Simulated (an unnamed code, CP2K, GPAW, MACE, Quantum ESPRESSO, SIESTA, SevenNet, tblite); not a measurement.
**CP2K on rock-salt LaS, size series (64 atoms): settings against a plane-wave reference**

Aim: run rock-salt LaS, size series (64 atoms) in CP2K and see how near its forces come to a plane-wave reference.

Method: the method is named at each step, in CP2K 2026.2.

## 1. Starting point

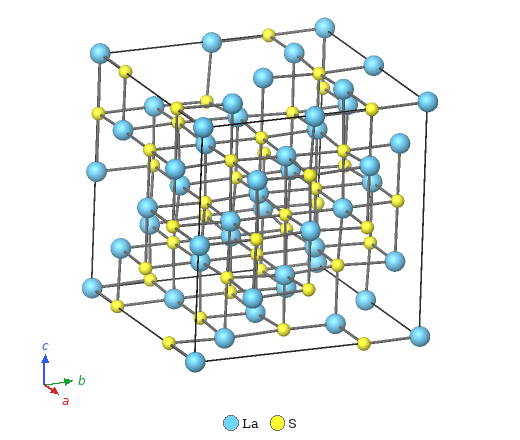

The starting structure, seen slightly off an axis (lanthanum blue, sulfur yellow). Some periodic images of atoms are drawn too.

The cell holds 64 atoms: 32 La and 32 S. Its edges and angles: a = 11.708 Å, b = 11.708 Å, c = 11.708 Å, α = 90.0°, β = 90.0°, γ = 90.0°. It derives from LaS (rock-salt), repeated 2×2×2. Rock-salt LaS (a = 5.854 Å), 2 x 2 x 2 conventional cells; every coordinate displaced by a Gaussian of 0.03 Å. Then every atom was moved at random, 0.05 Å r.m.s. a Cartesian component.

The yardstick, on the same geometry:

| Property | Result |
| --- | --- |
| method | Kohn-Sham DFT, PBE, PAW, plane waves (unnamed code); cutoff 420 eV, Γ point, fermi-dirac smearing of 0.05 eV; PAW set soft_2 |
| r.m.s. force component | 0.4542 eV/Å |
| longest force | 1.847 eV/Å |
| pressure | 3.283 GPa |
| SCF cycles | 10 |
| time | 48 s on 4 threads of Arm Neoverse N1, shared host |
| CPU time | 3 min |

## 2. PBE, DZVP-MOLOPT-SR, 600/50 Ry, diagonalisation

Method: Kohn-Sham DFT, PBE, GTH-PBE pseudopotentials, Gaussian and plane waves, DZVP-MOLOPT-SR-GTH, diagonalisation.

Contents of input.inp:

```
&GLOBAL
  PROJECT cell
  RUN_TYPE ENERGY_FORCE
  PRINT_LEVEL LOW
&END GLOBAL
&FORCE_EVAL
  METHOD QS
  STRESS_TENSOR ANALYTICAL
  &DFT
    BASIS_SET_FILE_NAME BASIS_MOLOPT
    BASIS_SET_FILE_NAME BASIS_MOLOPT_UCL
    POTENTIAL_FILE_NAME GTH_POTENTIALS
    &MGRID
      CUTOFF 600
      REL_CUTOFF 50
      NGRIDS 5
    &END MGRID
    &QS
      EPS_DEFAULT 1.0E-12
    &END QS
    &SCF
      SCF_GUESS ATOMIC
      EPS_SCF 5.0E-06
      MAX_SCF 200
      ADDED_MOS 43
      &DIAGONALIZATION
        ALGORITHM STANDARD
      &END DIAGONALIZATION
      &SMEAR ON
        METHOD FERMI_DIRAC
        ELECTRONIC_TEMPERATURE [K] 580
      &END SMEAR
      &MIXING
        METHOD BROYDEN_MIXING
        ALPHA 0.15
        NBROYDEN 12
      &END MIXING
      &PRINT
        &RESTART OFF
        &END RESTART
      &END PRINT
    &END SCF
    &XC
      &XC_FUNCTIONAL PBE
      &END XC_FUNCTIONAL
    &END XC
    &PRINT
      &MULLIKEN ON
      &END MULLIKEN
      &HIRSHFELD ON
        SHAPE_FUNCTION DENSITY
      &END HIRSHFELD
      &MO ON
        EIGENVALUES T
        OCCUPATION_NUMBERS T
        MO_INDEX_RANGE 261 284
        &EACH
          QS_SCF 0
        &END EACH
        ADD_LAST NUMERIC
      &END MO
    &END PRINT
  &END DFT
  &SUBSYS
    &CELL
      A 11.70800 0.00000 0.00000
      B 0.00000 11.70800 0.00000
      C 0.00000 0.00000 11.70800
    &END CELL
    &TOPOLOGY
      COORD_FILE_NAME structure.xyz
      COORD_FILE_FORMAT XYZ
    &END TOPOLOGY
    &KIND La
      BASIS_SET DZVP-MOLOPT-SR-GTH-q11
      POTENTIAL GTH-PBE-q11
    &END KIND
    &KIND S
      BASIS_SET DZVP-MOLOPT-SR-GTH-q6
      POTENTIAL GTH-PBE-q6
    &END KIND
  &END SUBSYS
  &PRINT
    &FORCES ON
    &END FORCES
    &STRESS_TENSOR ON
    &END STRESS_TENSOR
  &END PRINT
&END FORCE_EVAL
```

Contents of structure.xyz:

```xyz
64

La 0.02400 0.02330 0.02740
S 2.83181 0.05070 11.70777
La 0.03372 2.91541 2.89316
S 2.92911 2.81624 2.91424
La 2.95159 0.07001 2.92466
S 0.04145 11.65789 2.98402
La 2.98835 2.93040 0.10432
S 0.05034 3.03097 0.12844
La 0.01440 0.05034 5.83691
S 2.89515 11.66456 5.76783
La 11.67557 2.96798 8.75676
S 2.80910 2.90651 8.85066
La 2.95135 11.68423 8.83439
S 0.06100 0.02740 8.75290
La 2.91998 3.07241 5.74160
S 11.69196 3.02219 5.80998
La 11.68564 5.85985 11.63319
S 2.95639 5.86887 0.10514
La 0.10432 8.78884 3.09267
S 2.81472 8.76836 2.88895
La 2.93215 5.81771 2.90042
S 0.00796 5.82801 3.00193
La 2.99432 8.77117 0.03629
S 11.70027 8.82725 11.67159
La 11.58823 5.88023 5.89381
S 3.02043 5.92870 5.84335
La 11.62874 8.85183 8.82350
S 2.95334 8.80805 8.73674
La 2.90241 5.98337 8.83146
S 0.02072 5.68716 8.72258
La 2.92161 8.82526 5.88175
S 0.02587 8.77737 5.79253
La 5.83913 11.61387 11.70133
S 8.71473 0.04110 0.01967
La 5.81326 2.89773 2.87092
S 8.72375 2.95674 2.96856
La 8.82783 11.66421 2.86366
S 5.84897 0.03419 2.84785
La 8.85125 2.87092 11.70624
S 5.84744 2.98191 0.04952
La 5.88233 0.00831 5.88538
S 8.83732 11.68693 5.88608
La 5.87531 2.94292 8.74798
S 8.83298 2.90639 8.85511
La 8.81753 0.01171 8.74435
S 5.79066 0.07446 8.72867
La 8.84083 2.96704 5.82297
S 5.98045 2.96856 5.86278
La 5.90001 5.83363 0.02166
S 8.83907 5.95387 0.08547
La 5.88163 8.82830 2.96224
S 8.72761 8.71825 2.96341
La 8.79388 5.92788 2.80149
S 5.87144 5.81794 2.91342
La 8.70841 8.72164 0.03700
S 5.85330 8.75618 11.61761
[... 4 atom lines left out ...]
La 8.80746 5.79768 8.75466
S 5.93432 5.82485 8.76039
La 8.81425 8.84422 5.82180
S 5.76537 8.82561 5.85622
```

Run with:

```sh
> OMP_NUM_THREADS=1 mpirun -np 4 cp2k.psmp -i input.inp > output.txt
```

Numbers of over 12 decimals in the logs are rounded to 6 here.

What it wrote:

```text
CP2K| version string:                                       CP2K version 2026.2
 CP2K| Input file name                                                 input.inp
 GLOBAL| Basis set file name                                        BASIS_MOLOPT
 GLOBAL| Potential file name                                      GTH_POTENTIALS
 GLOBAL| Run type                                                   ENERGY_FORCE
 GLOBAL| Total number of message passing processes                             4
 GLOBAL| Number of threads for this process                                    1
 TOTAL NUMBERS AND MAXIMUM NUMBERS
  Total number of            - Atomic kinds:                                   2
                             - Atoms:                                         64
                             - Shell sets:                                    64
                             - Shells:                                       416
                             - Primitive Cartesian functions:                352
                             - Cartesian basis functions:                   1440
                             - Spherical basis functions:                   1248
  Maximum angular momentum of- Orbital basis functions:                        3
                             - Local part of the GTH pseudopotential:          2
                             - Non-local part of the GTH pseudopotential:      3
 SCF PARAMETERS         Density guess:                                    ATOMIC
                        max_scf:                                             200
                        eps_scf:                                        5.00E-06
                        added MOs                                        43    0
                        Mixing method:                            BROYDEN_MIXING
                                                charge density mixing in g-space
                        Smear method:                                FERMI_DIRAC
                        Electronic temperature [K]:                        580.0
                        Electronic temperature [a.u.]:                  1.84E-03
                        Accuracy threshold:                             1.00E-10
 Extrapolation method: initial_guess
 Number of electrons:                                                        544
 Number of occupied orbitals:                                                272
 Number of molecular orbitals:                                               315
 Number of orbital functions:                                               1248
 Number of independent orbital functions:                                   1248
 SCF WAVEFUNCTION OPTIMIZATION
  Step     Update method      Convergence         Total energy    Change
     1 NoMix/Diag. 0.15E+00     1.27075918     -1355.9385065569 -1.36E+03
     2 Broy./Diag. 0.15E+00     0.03205352     -1338.0096633114  1.79E+01
     3 Broy./Diag. 0.15E+00     0.07118185     -1341.5387726933 -3.53E+00
     4 Broy./Diag. 0.15E+00     0.02494645     -1344.5167095495 -2.98E+00
[...]
14 Broy./Diag. 0.15E+00     0.00001615     -1344.8894432331 -1.42E-03
    15 Broy./Diag. 0.15E+00     0.00000415     -1344.8904164994 -9.73E-04
  *** SCF run converged in    15 steps ***
  Electronic density on regular grids:       -544.0000000000        0.0000000000
  Core density on regular grids:              543.9999999993       -0.0000000007
  Total charge density on r-space grids:       -0.0000000007
  Total charge density g-space grids:          -0.0000000007
  Overlap energy of the core charge distribution:               5.59e-12
  Self energy of the core charge distribution:              -2815.373815
  Core Hamiltonian energy:                                    581.216553
  Hartree energy:                                            1104.175972
  Exchange-correlation energy:                               -214.886704
  Electronic entropic energy:                                  -0.022423
  Fermi energy:                                                 0.385533
  Total energy:                                             -1344.890416
  Total energy (extrapolated to T->0):                      -1344.879205
 MO| EIGENVALUES AND OCCUPATION NUMBERS
 MO|
 MO|  Index      Eigenvalue [a.u.]        Eigenvalue [eV]             Occupation
 MO|    261               0.319878               8.704325               2.000000
 MO|    262               0.320884               8.731692               2.000000
 MO|    263               0.321945               8.760568               2.000000
[...]
MO|    283               0.396714              10.795128               0.004534
 MO|    284               0.398084              10.832414               0.002153
 MO| Sum:                                                             544.000000
 MO| E(Fermi):            0.385533 a.u.         10.490897 eV
 !-----------------------------------------------------------------------------!
                     Mulliken Population Analysis
 #  Atom  Element  Kind  Atomic population                           Net charge
       1     La       1         10.611576                              0.388424
       2     S        2          6.352016                             -0.352016
       3     La       1         10.670672                              0.329328
[...]
63     La       1         10.669647                              0.330353
      64     S        2          6.366187                             -0.366187
 # Total charge                            544.000000                  0.000000
 !-----------------------------------------------------------------------------!
 !-----------------------------------------------------------------------------!
                           Hirshfeld Charges
  #Atom  Element  Kind  Ref Charge     Population                    Net charge
      1       La     1      11.000         10.792                         0.208
      2       S      2       6.000          6.194                        -0.194
      3       La     1      11.000         10.813                         0.187
[...]
63       La     1      11.000         10.809                         0.191
     64       S      2       6.000          6.194                        -0.194
  Total Charge                                                            0.001
 !-----------------------------------------------------------------------------!
 ENERGY| Total FORCE_EVAL ( QS ) energy [hartree]          -1344.890902
 FORCES| Atomic forces [hartree/bohr]
 FORCES|   Atom     x               y               z               |f|
 FORCES|      1 -1.30243654E-02  4.50455085E-03  5.70416663E-04   1.37931305E-02
 FORCES|      2  9.84890671E-03 -5.70651876E-03 -2.07051079E-03   1.15694570E-02
 FORCES|      3 -5.23015312E-03 -4.40760487E-03  1.13731712E-02   1.32714169E-02
[...]
FORCES|     63 -2.00648228E-03 -4.23568542E-03 -1.04668587E-03   4.80234874E-03
 FORCES|     64  1.19769192E-02 -4.28143149E-03  2.94276280E-03   1.30551561E-02
 FORCES| Sum     1.00036319E-04  2.16462239E-05  3.33122989E-06
 FORCES| Total atomic force                                       1.02405669E-04
 STRESS| Analytical stress tensor [bar]
 STRESS|                        x                   y                   z
 STRESS|      x        4.09658672441E+04   6.01924213724E+01  -1.00649591521E+01
 STRESS|      y        6.01924213724E+01   3.69696313684E+04  -3.47482787686E+02
 STRESS|      z       -1.00649591521E+01  -3.47482787686E+02   3.95400055996E+04
 STRESS| 1/3 Trace                                             3.91585014040E+04
```

Banners, paths, timers and routine set-up lines are dropped from the logs unmarked, and long logs keep their key lines alone; longer cuts are marked.

Against the reference:

```yaml
r_m_s_force_component: 0.4619 eV/Å
r_m_s_difference_of_force_components: 58.66 meV/Å
longest_difference_of_force_vectors: 188.1 meV/Å
force_difference_over_r_m_s_force: 12.92 %
slope_of_forces_against_the_reference_s: 1.009
correlation_of_force_components: 0.9919
pressure: 3.916 GPa
pressure_difference: 0.6325 GPa
```

Length of the force difference by element (eV/Å):

| element | atoms | mean | most |
| --- | --- | --- | --- |
| La | 32 | 0.12 | 0.19 |
| S | 32 | 0.065 | 0.17 |

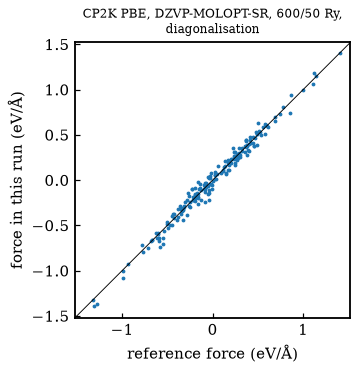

Force components against those of the reference; the line marks equality.

The surroundings of La19, which bears the longest force, nearest first, numbered as they follow in the input and with coordinates relative to it.

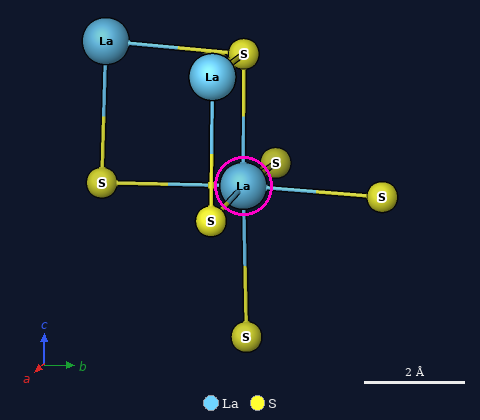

The atoms of the table, within 4.0 Å (arrows a, b, c point along x, y, z); some may hide others; the central atom is ringed.

| atom | x | y | z | distance (Å) | bonds | Hirshfeld charge (e) | Fx | Fy | Fz (eV/Å) |
| --- | --- | --- | --- | --- | --- | --- | --- | --- | --- |
| La19 | 0.00 | 0.00 | 0.00 | 0.00 | 6 | 0.20 | -1.37 | -0.11 | -1.32 |
| S32 | -0.08 | -0.01 | 2.70 | 2.70 | 6 | -0.20 | -0.08 | 0.23 | 1.15 |
| S20 | 2.71 | -0.02 | -0.20 | 2.72 | 6 | -0.19 | 1.06 | 0.10 | 0.37 |
| S6 | -0.06 | 2.87 | -0.11 | 2.87 | 6 | -0.20 | 0.04 | 0.38 | -0.34 |
| S22 | -0.10 | -2.96 | -0.09 | 2.96 | 6 | -0.19 | -0.06 | 0.23 | -0.49 |
| S52 | -3.08 | -0.07 | -0.13 | 3.09 | 6 | -0.20 | 0.38 | 0.50 | -0.18 |
| S24 | -0.11 | 0.04 | -3.13 | 3.13 | 6 | -0.20 | 0.07 | -0.03 | 0.46 |
| La31 | 2.82 | 0.04 | 2.79 | 3.96 | 6 | 0.20 | -0.14 | -0.31 | -0.18 |
| La25 | -0.22 | -2.91 | 2.80 | 4.04 | 6 | 0.20 | 0.38 | 0.08 | -0.07 |

Forces lie 13 % from the reference's.

(Part 1 of 2 ends here.)

[Also dropped from logs without a mark: logging warnings of Python, and SIESTA's first energy breakdown and zero terms.]

[Logs are printed without paths, hosts, clocks, repeated set-up lines and the standing remarks that a program may print on its own settings, such as how far it seeks lower states.]

[Hosts, paths, dates, database ids (printed as entryN), source tags and the programs' standing remarks are cut or masked in the printed files.]

[This study's Quantum ESPRESSO runs used version 7.5.]
